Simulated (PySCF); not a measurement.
# C₃H₆O₂: electronic structure in real space, part 3 of 3

Aim: take C₃H₆O₂ and analyse its density (charges, bond critical points, surface potential), pull one bond apart with RHF, UHF and CASSCF and probe its ring current by NICS.

PySCF 2.14.0; Gaussian basis, gas phase.

### Step 6. Ring currents (PBE/6-31g*)

The input, input.py:

```python
import numpy as np
from pyscf import gto, scf, dft
from pyscf.prop import nmr
from pyscf.data import nist

def solve(mol, dm0=None, hcore=None):
    mf = (dft.UKS if mol.spin else dft.RKS)(mol, xc='pbe')
    mf.grids.level = 3
    mf.conv_tol, mf.max_cycle = 1e-8, 80
    if hcore is not None:
        mf.get_hcore = lambda *args: hcore
    mf.kernel(dm0)
    if not mf.converged:
        mf = mf.newton().run(mf.mo_coeff, mf.mo_occ, max_cycle=30)
    assert mf.converged, 'SCF not converged'
    return mf

mol = gto.M(atom='''
O      1.77609    -0.00072     0.18214
C      0.54690    -0.00088    -0.46571
C     -0.50658     1.03686    -0.03430
O     -1.44917     0.00067     0.25252
C     -0.50786    -1.03657    -0.03320
H      1.63514     0.00521     1.13740
H      0.76898    -0.00207    -1.53324
H     -0.23916     1.60428     0.86363
H     -0.86586     1.71958    -0.80649
H     -0.86799    -1.71966    -0.80467
H     -0.24115    -1.60337     0.86533
''', basis='6-31g*', charge=0, spin=0, verbose=4)
mf = solve(mol)
vxc = nmr.rks.get_vxc_giao  # smaller grid blocks
nmr.rks.get_vxc_giao = lambda *a, **k: vxc(*a, **{**k, 'max_memory': 300})
calc = nmr.RKS(mf)
calc.cphf = True
nuclei = calc.kernel()
mo1 = calc.mo10
# ring centres and points 1 angstrom above and below them
points = np.array([
    [-0.4792, 0.0000, -0.0702],
    [-0.1390, 0.0003, 0.8702],
    [-0.8194, -0.0003, -1.0105],
]) / nist.BOHR
mol.atom_coord = lambda i, unit='Bohr': points[i]
idx = range(len(points))
sigma = (calc.dia(shielding_nuc=idx) + calc.para(mo10=mo1, shielding_nuc=idx)[0]) * nist.ALPHA**2 * 1e6
for p, t in zip(points, sigma):
    print('NICS at %8.4f %8.4f %8.4f  %8.2f ppm' % (*(p * nist.BOHR), -t.trace() / 3))
occ = mf.mo_coeff[:, mf.mo_occ > 0]
dm1 = np.array([mf.mo_coeff @ (2 * x) @ occ.T for x in mo1])
np.savez('result.npz', sigma=sigma, nuclei=nuclei, dm0=mf.make_rdm1(), dm1=dm1, e=mf.e_tot, eps=mf.mo_energy, occ=mf.mo_occ)
```

Launch:

```sh
$ OMP_NUM_THREADS=1 python input.py
```

The log of the run:

```text
[ENV] PYSCF_TMPDIR <dir>
[ENV] PYSCF_MAX_MEMORY 1375
[INPUT] verbose = 4
[INPUT] num. atoms = 11
[INPUT] num. electrons = 40
[INPUT] charge = 0
[INPUT] spin (= nelec alpha-beta = 2S) = 0
[INPUT] symmetry False subgroup None
[INPUT] Mole.unit = angstrom
[INPUT] Symbol           X                Y                Z      unit          X                Y                Z       unit  Magmom
[INPUT]  1 O      1.776090000000  -0.000720000000   0.182140000000 AA    3.356323672579  -0.001360602810   0.344194716328 Bohr   0.0
[INPUT]  2 C      0.546900000000  -0.000880000000  -0.465710000000 AA    1.033491217525  -0.001662958990  -0.880064353471 Bohr   0.0
[INPUT]  3 C     -0.506580000000   1.036860000000  -0.034300000000 AA   -0.957297460182   1.959381429517  -0.064817606073 Bohr   0.0
[INPUT]  4 O     -1.449170000000   0.000670000000   0.252520000000 AA   -2.738534407936   0.001266116503   0.477193640975 Bohr   0.0
[INPUT]  5 C     -0.507860000000  -1.036570000000  -0.033200000000 AA   -0.959716309622  -1.958833408940  -0.062738907336 Bohr   0.0
[INPUT]  6 H      1.635140000000   0.005210000000   1.137400000000 AA    3.089966775321   0.009845473109   2.149374494080 Bohr   0.0
[INPUT]  7 H      0.768980000000  -0.002070000000  -1.533240000000 AA    1.453161595268  -0.003911733078  -2.897403683228 Bohr   0.0
[INPUT]  8 H     -0.239160000000   1.604280000000   0.863630000000 AA   -0.451946899951   3.031649827117   1.632024172958 Bohr   0.0
[INPUT]  9 H     -0.865860000000   1.719580000000  -0.806490000000 AA   -1.636238262216   3.249535249280  -1.524045222200 Bohr   0.0
[INPUT] 10 H     -0.867990000000  -1.719660000000  -0.804670000000 AA   -1.640263378861  -3.249686427370  -1.520605920654 Bohr   0.0
[INPUT] 11 H     -0.241150000000  -1.603370000000   0.865330000000 AA   -0.455707454939  -3.029930176344   1.635236707370 Bohr   0.0

nuclear repulsion = 187.93642470904
number of shells = 42
number of NR pGTOs = 159
number of NR cGTOs = 82
basis = 6-31g*
ecp = {}

******** <class 'pyscf.dft.rks.RKS'> ********
method = RKS
initial guess = minao
damping factor = 0
level_shift factor = 0
DIIS = <class 'pyscf.scf.diis.CDIIS'>
diis_start_cycle = 1
diis_space = 8
diis_damp = 0
SCF conv_tol = 1e-08
SCF conv_tol_grad = None
SCF max_cycles = 80
direct_scf = True
direct_scf_tol = 1e-13
XC library pyscf.dft.libxc version 7.0.0
    S. Lehtola, C. Steigemann, M. J.T. Oliveira, and M. A.L. Marques.,  SoftwareX 7, 1–5 (2018)
XC functionals = pbe
    J. P. Perdew, K. Burke, and M. Ernzerhof.,  Phys. Rev. Lett. 77, 3865 (1996)
    J. P. Perdew, K. Burke, and M. Ernzerhof.,  Phys. Rev. Lett. 78, 1396 (1997)
    J. P. Perdew, K. Burke, and M. Ernzerhof.,  Phys. Rev. Lett. 77, 3865 (1996)
    J. P. Perdew, K. Burke, and M. Ernzerhof.,  Phys. Rev. Lett. 78, 1396 (1997)
radial grids:
    Treutler-Ahlrichs [JCP 102, 346 (1995); DOI:10.1063/1.469408] (M4) radial grids

becke partition: Becke, JCP 88, 2547 (1988); DOI:10.1063/1.454033
pruning grids: <function nwchem_prune at 0xe3f04b19b6a0>
grids dens level: 3
symmetrized grids: False
atomic radii adjust function: <function treutler_atomic_radii_adjust at 0xe3f04b1d05e0>
small_rho_cutoff = 0
Set gradient conv threshold to 0.0001
Initial guess from minao.
tot grids = 129368
init E= -268.51768102842
  HOMO = -0.318916418405473  LUMO = -0.0224711544974983  gap/eV = 8.06669
cycle= 1 E= -267.840200105953  delta_E= 0.677  |g|= 0.88  |ddm|= 3.07
  HOMO = -0.0573420858222184  LUMO = 0.0799563969598767  gap/eV = 3.73608
cycle= 2 E= -267.422761712764  delta_E= 0.417  |g|=  1.7  |ddm|= 2.81
  HOMO = -0.202501663770383  LUMO = 0.0459448817879928  gap/eV = 6.76057
cycle= 3 E= -267.983583281139  delta_E= -0.561  |g|= 0.19  |ddm|= 2.11
  HOMO = -0.199385227373324  LUMO = 0.0388328244715677  gap/eV = 6.48224
cycle= 4 E= -267.99054040567  delta_E= -0.00696  |g|= 0.0771  |ddm|= 0.206
  HOMO = -0.201883614583384  LUMO = 0.0420049284740225  gap/eV = 6.63655
cycle= 5 E= -267.991632368603  delta_E= -0.00109  |g|= 0.0239  |ddm|= 0.0729
  HOMO = -0.198513064229257  LUMO = 0.0424313859792638  gap/eV = 6.55643
cycle= 6 E= -267.991729004027  delta_E= -9.66e-05  |g|= 0.00943  |ddm|= 0.0322
  HOMO = -0.199544631000123  LUMO = 0.0420848695522822  gap/eV = 6.57507
cycle= 7 E= -267.991748548643  delta_E= -1.95e-05  |g|= 0.000852  |ddm|= 0.00989
  HOMO = -0.199520054880385  LUMO = 0.0421164972253578  gap/eV = 6.57527
cycle= 8 E= -267.991748721217  delta_E= -1.73e-07  |g|= 0.000176  |ddm|= 0.00122
  HOMO = -0.199534360485174  LUMO = 0.0421085965767656  gap/eV = 6.57544
cycle= 9 E= -267.991748727909  delta_E= -6.69e-09  |g|= 6.64e-05  |ddm|= 0.000252
  HOMO = -0.199536469481174  LUMO = 0.0421045962016557  gap/eV = 6.57539
Extra cycle  E= -267.99174872636  delta_E= 1.55e-09  |g|= 0.000104  |ddm|= 0.000164
converged SCF energy = -267.99174872636

******** <class 'pyscf.prop.nmr.rks.NMR'> for <class 'pyscf.dft.rks.RKS'> ********
gauge = GIAO
shielding for atoms range(0, 11)
Solving MO10 eq with CPHF.
CPHF conv_tol = 1e-09
CPHF max_cycle_cphf = 20

total shielding of atom 0 O
B_x [249.55488809  -0.43182715 -46.34918012]
B_y [ -0.47604247 229.21867026   0.4703901 ]
B_z [ 17.23664414   0.40020749 286.16901423]
dia-magnetic contribution
B_x [ 3.97953270e+02 -2.11204823e-02  7.94384335e+00]
B_y [4.34424069e-02 3.68908058e+02 1.30612697e-01]
B_z [1.49186091e+01 1.19681915e-01 3.94612738e+02]
para-magnetic contribution
B_x [-148.39838192   -0.41070667  -54.29302347]
B_y [  -0.51948488 -139.68938768    0.3397774 ]
B_z [   2.31803509    0.28052557 -108.44372383]
occ part of para-magnetism
B_x [125.20010667  -0.15178247 -48.4802352 ]
B_y [ -0.47587298 160.32136901  -0.40099213]
B_z [-66.26675672  -0.33355571  70.34031795]
vir part of para-magnetism
B_x [-2.73598489e+02 -2.58924202e-01 -5.81278827e+00]
B_y [-4.36118975e-02 -3.00010757e+02  7.40769532e-01]
B_z [  68.58479181    0.61408128 -178.78404178]

total shielding of atom 1 C
B_x [1.34109857e+02 3.97297548e-02 3.08036648e+01]
B_y [ 2.93360251e-02  1.25778902e+02 -1.52671958e-01]
B_z [ 19.0587226   -0.11845034 113.60012536]
dia-magnetic contribution
B_x [2.50469613e+02 1.66754838e-02 6.28844064e+00]
B_y [ 2.15144626e-02  2.38536293e+02 -1.94253500e-02]
B_z [ 2.00553427e+00 -3.43155434e-03  2.34195083e+02]
para-magnetic contribution
B_x [-1.16359756e+02  2.30542711e-02  2.45152241e+01]
B_y [ 7.82156259e-03 -1.12757391e+02 -1.33246608e-01]
B_z [ 1.70531883e+01 -1.15018787e-01 -1.20594958e+02]
occ part of para-magnetism
B_x [ 9.43157980e+01 -1.86495262e-02  9.62764935e-01]
B_y [ 4.26512506e-03  8.22103175e+01 -2.94142223e-02]
B_z [ 1.45464050e+01 -8.10394468e-02  8.52940731e+01]
vir part of para-magnetism
B_x [-2.10675554e+02  4.17037972e-02  2.35524592e+01]
B_y [ 3.55643753e-03 -1.94967709e+02 -1.03832386e-01]
B_z [ 2.50678334e+00 -3.39793403e-02 -2.05889031e+02]

total shielding of atom 2 C
B_x [142.08576228  19.69976739 -15.94090416]
B_y [ 24.85568843 103.29288791  -0.27751707]
B_z [-12.18274124  -3.18633467  87.72566767]
dia-magnetic contribution
B_x [2.46527280e+02 3.34418210e+00 1.76419777e-01]
B_y [  2.45412727 251.89660042   0.56762909]
B_z [  0.3160316    0.66042401 245.80950513]
para-magnetic contribution
B_x [-104.44151747   16.35558529  -16.11732394]
B_y [  22.40156116 -148.60371251   -0.84514616]
B_z [ -12.49877284   -3.84675868 -158.08383746]
occ part of para-magnetism
B_x [89.92722318  0.37868879 -6.91457124]
B_y [14.50908559 70.33962019 -8.38679475]
B_z [-8.6146132  -2.64068288 60.17615221]
vir part of para-magnetism
B_x [-194.36874066   15.97689649   -9.2027527 ]
B_y [   7.89247557 -218.9433327     7.54164859]
B_z [  -3.88415964   -1.20607579 -218.25998967]

total shielding of atom 3 O
B_x [ 3.29073389e+02  1.50341559e-01 -1.45354043e+01]
B_y [ 3.61659460e-02  3.79404546e+02 -6.96207970e-03]
B_z [-4.93911208e+01  4.94442810e-02  2.92848303e+02]
dia-magnetic contribution
B_x [ 3.91315959e+02  5.80044367e-03 -5.52113506e+00]
B_y [ 3.36332695e-03  4.00202108e+02 -1.29174706e-02]
B_z [-1.72076555e+00 -1.75450672e-02  3.78282024e+02]
para-magnetic contribution
B_x [-62.24256964   0.14454112  -9.01426923]
B_y [ 3.28026190e-02 -2.07975625e+01  5.95539087e-03]
B_z [-4.76703553e+01  6.69893482e-02 -8.54337212e+01]
occ part of para-magnetism
B_x [ 2.07236977e+02 -9.17575185e-02 -8.79101912e+00]
B_y [-1.04134366e-01  9.35039041e+01  4.69107745e-02]
B_z [-3.44595914e+01  7.75731646e-02  1.60213411e+02]
vir part of para-magnetism
B_x [-2.69479547e+02  2.36298634e-01 -2.23250116e-01]
B_y [ 1.36936985e-01 -1.14301467e+02 -4.09553837e-02]
B_z [-1.32107638e+01 -1.05838164e-02 -2.45647132e+02]

total shielding of atom 4 C
B_x [142.04529753 -19.78962934 -15.96013594]
B_y [-24.91824799 103.46583196   0.33509657]
B_z [-12.15715237   3.21790448  87.78034459]
dia-magnetic contribution
B_x [ 2.46525691e+02 -3.33873871e+00  1.72836364e-01]
B_y [ -2.44562936 251.90081739  -0.58117488]
B_z [  0.323064   -0.6728602 245.7973345]
para-magnetic contribution
B_x [-104.48039368  -16.45089063  -16.1329723 ]
B_y [ -22.47261864 -148.43498543    0.91627145]
B_z [ -12.48021637    3.89076468 -158.01698991]
occ part of para-magnetism
B_x [89.89225772 -0.38687464 -6.91153649]
B_y [-14.51908715  70.35527185   8.35169618]
B_z [-8.58530562  2.60965128 60.19368204]
vir part of para-magnetism
B_x [-194.3726514   -16.06401599   -9.22143581]
B_y [  -7.95353149 -218.79025728   -7.43542473]
B_z [  -3.89491075    1.2811134  -218.21067195]

total shielding of atom 5 H
B_x [ 3.07539577e+01 -1.73650311e-02  9.14993541e-01]
B_y [3.95259346e-03 2.48133772e+01 9.18344137e-02]
B_z [ 0.12764286  0.08921974 40.34840258]
dia-magnetic contribution
B_x [ 2.58326727e+01 -3.65177521e-04  9.40813922e-01]
B_y [-6.58131720e-03  2.02392473e+01  1.26526785e-01]
B_z [ 0.94933554  0.13403362 42.21599553]
para-magnetic contribution
B_x [ 4.92128495 -0.01699985 -0.02582038]
B_y [ 0.01053391  4.57412988 -0.03469237]
B_z [-0.82169268 -0.04481388 -1.86759295]
occ part of para-magnetism
B_x [ 3.3349127  -0.00906005 -2.21463629]
B_y [2.78016452e-02 5.95803056e+00 3.97181140e-03]
B_z [0.09773784 0.04314332 9.40219229]
vir part of para-magnetism
B_x [ 1.58637225 -0.00793981  2.18881591]
B_y [-0.01726773 -1.38390068 -0.03866418]
B_z [ -0.91943052  -0.0879572  -11.26978524]

total shielding of atom 6 H
B_x [2.82583187e+01 1.07313012e-02 1.64006634e+00]
B_y [1.19237507e-02 2.33984086e+01 5.47974248e-04]
B_z [1.18216516e+00 6.51210369e-03 3.05155024e+01]
dia-magnetic contribution
B_x [ 2.64645868e+01 -1.99592210e-03 -2.43446320e+00]
B_y [2.20142480e-03 2.04091101e+01 1.80176076e-02]
B_z [-3.33301785e+00  2.06559001e-02  3.80778016e+01]
para-magnetic contribution
B_x [1.79373188 0.01272722 4.07452954]
B_y [ 0.00972233  2.98929857 -0.01746963]
B_z [ 4.51518301 -0.0141438  -7.56229923]
occ part of para-magnetism
B_x [-1.72359712e+00 -2.16153923e-03 -2.60526633e+00]
B_y [ 0.01107938 -5.20279477  0.00646896]
B_z [-9.52862998e-01  5.03788182e-03  1.07828379e+01]
vir part of para-magnetism
B_x [3.517329   0.01488876 6.67979587]
B_y [-1.35705904e-03  8.19209333e+00 -2.39385980e-02]
B_z [  5.46804601  -0.01918168 -18.3451371 ]

total shielding of atom 7 H
B_x [27.3315775   1.23869368  0.1176827 ]
B_y [ 2.50458064 30.77565175  2.16195558]
B_z [-0.96535412 -0.44597445 25.45557639]
dia-magnetic contribution
B_x [25.15768073  2.07747807  2.43333411]
B_y [ 3.06728021 32.44892028  7.57757887]
B_z [ 2.11141253  7.46232831 31.78018395]
para-magnetic contribution
B_x [ 2.17389677 -0.8387844  -2.31565141]
B_y [-0.56269957 -1.67326853 -5.41562329]
B_z [-3.07676665 -7.90830276 -6.32460756]
occ part of para-magnetism
B_x [-0.94691985  1.98469471  1.42108268]
B_y [ 1.42215175  6.73259203 -0.03605612]
B_z [-4.20897201  8.46651747  4.08557865]
vir part of para-magnetism
B_x [ 3.12081662 -2.82347911 -3.73673409]
B_y [-1.98485133 -8.40586055 -5.37956717]
B_z [  1.13220536 -16.37482023 -10.41018621]

total shielding of atom 8 H
B_x [26.17694663  0.38986527 -0.77140564]
B_y [ 0.15457884 30.08319868 -2.72712497]
B_z [ 0.59127722 -0.74374417 25.58023069]
dia-magnetic contribution
B_x [24.7912225  -3.42605545  2.99248949]
B_y [-2.90669139 33.23228543 -8.0939764 ]
B_z [ 3.39217243 -7.86118689 29.23868279]
para-magnetic contribution
B_x [ 1.38572413  3.81592071 -3.76389513]
B_y [ 3.06127023 -3.14908675  5.36685143]
B_z [-2.80089521  7.11744272 -3.6584521 ]
occ part of para-magnetism
B_x [-2.72459393 -3.71945489  2.16090566]
B_y [-1.79356789  1.84501915 -5.00412888]
B_z [ 6.49548299 -7.22633419 -1.32485211]
vir part of para-magnetism
B_x [ 4.11031806  7.5353756  -5.92480079]
B_y [ 4.85483812 -4.99410589 10.37098031]
B_z [-9.2963782  14.34377691 -2.33359999]

total shielding of atom 9 H
B_x [26.18067547 -0.38910509 -0.770743  ]
B_y [-0.15097465 30.09392934  2.72745279]
B_z [ 0.59306093  0.74028999 25.57836892]
dia-magnetic contribution
B_x [24.80452981  3.4362647   2.99916746]
B_y [ 2.92426125 33.24271371  8.08210182]
B_z [ 3.40294109  7.84594741 29.22223071]
para-magnetic contribution
B_x [ 1.37614567 -3.82536979 -3.76991046]
B_y [-3.0752359  -3.14878436 -5.35464904]
B_z [-2.80988016 -7.10565743 -3.64386179]
occ part of para-magnetism
B_x [-2.72271415  3.73373512  2.15926058]
B_y [1.81013847 1.84822865 4.98418915]
B_z [ 6.50975922  7.20800385 -1.34300957]
vir part of para-magnetism
B_x [ 4.09885982 -7.55910491 -5.92917104]
B_y [ -4.88537437  -4.99701301 -10.33883819]
B_z [ -9.31963938 -14.31366127  -2.30085222]

total shielding of atom 10 H
B_x [27.31699188 -1.23332885  0.11666834]
B_y [-2.504741   30.7754787  -2.17028186]
B_z [-0.96144967  0.43858186 25.45542802]
dia-magnetic contribution
B_x [25.14685343 -2.06296987  2.42487699]
B_y [-3.05351824 32.42734093 -7.59734341]
B_z [ 2.1207898  -7.48102811 31.7917358 ]
para-magnetic contribution
B_x [ 2.17013844  0.82964102 -2.30820865]
B_y [ 0.54877725 -1.65186224  5.42706155]
B_z [-3.08223947  7.91960997 -6.33630778]
occ part of para-magnetism
B_x [-0.95598897 -1.97678952  1.41913503]
B_y [-1.42311975  6.72214769  0.01315728]
B_z [-4.2079886  -8.49236819  4.09488072]
vir part of para-magnetism
B_x [ 3.12612742  2.80643054 -3.72734368]
B_y [ 1.971897   -8.37400993  5.41390428]
B_z [  1.12574913  16.41197816 -10.4311885 ]
NICS at  -0.4792   0.0000  -0.0702      1.50 ppm
NICS at  -0.1390   0.0003   0.8702      2.05 ppm
NICS at  -0.8194  -0.0003  -1.0105      0.40 ppm
```

It took 12 s on 1 thread of Arm Neoverse V2, shared host; peak memory 0.49 GiB.

### Step 7. Analysis of result.npz

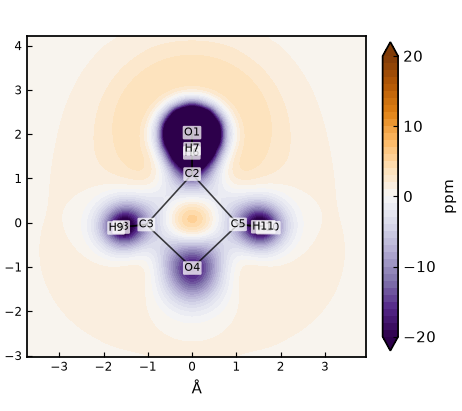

NICSzz (the component normal to the ring) 1.0 Å above the plane of the 4-membered ring C2/C3/O4/C5; GIAO shieldings; atoms are projected onto the map; negative values mean shielding.

**Is the ring aromatic by this magnetic criterion?**

It is neither clearly shielded nor deshielded above its centre; in such a ring the values come largely from σ bonds and don't measure π aromaticity: NICS(0) = +1.5, NICS(1) = +2.0 and +0.4, NICS(1)zz = +5.0 and +1.9 (two faces) ppm.

**What absolute proton shieldings does the same calculation give?**

From 27.3 ppm (H9 and H10) to 32.0 ppm (H6).

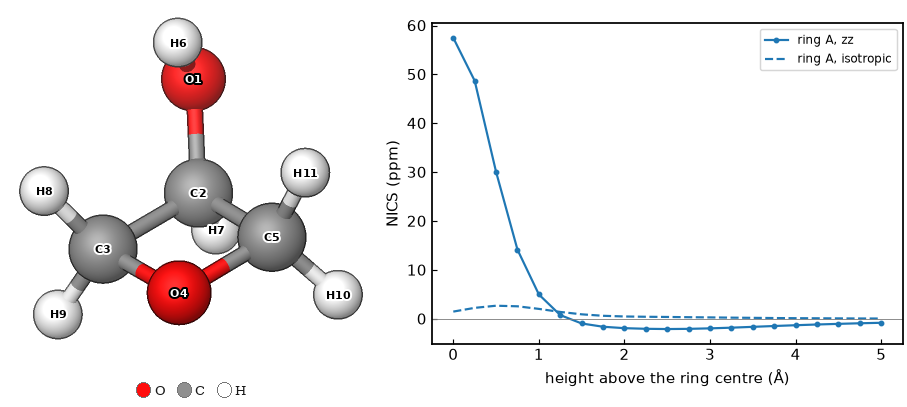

GIAO NICS scans along the ring normals; ring A: 4-membered ring C2/C3/O4/C5.

**What does each scan say about the ring current?**

Ring A is neither clearly shielded nor deshielded above its centre; in such a ring the values come largely from σ bonds and don't measure π aromaticity: NICSzz reaches +57.5 ppm at 0.00 Å; NICS(0) = +1.5, NICS(1) = +2.0 and +0.4, NICS(1)zz = +5.0 and +1.9 (two faces) ppm.

### Step 8. Outcome

This closing draws on all 3 parts.

| quantity | value |
| --- | --- |
| dipole moment (BP86/6-311+g**) | 0.41 D |
| HOMO, LUMO (BP86/6-311+g**) | -6.02, -0.26 eV |
| cost of the stretch to 3.0 Å, CASSCF and RHF (6-31g*) | 4.2 and 7.3 eV |
| NICS(1)zz, 4-membered ring C2/C3/O4/C5 (PBE/6-31g*) | +3.5 ppm |

In words: At BP86/6-311+g**: The highest Hirshfeld charge is on H6 (+0.15 e), the lowest on O1 (−0.22 e). RHF rises too steeply at long distance, since it keeps both electrons in one orbital and so mixes in ionic fragments. The 4-membered ring C2/C3/O4/C5 is neither clearly shielded nor deshielded above its centre; in such a ring the values come largely from σ bonds and don't measure π aromaticity. All values hold at the given geometry, in the gas phase.
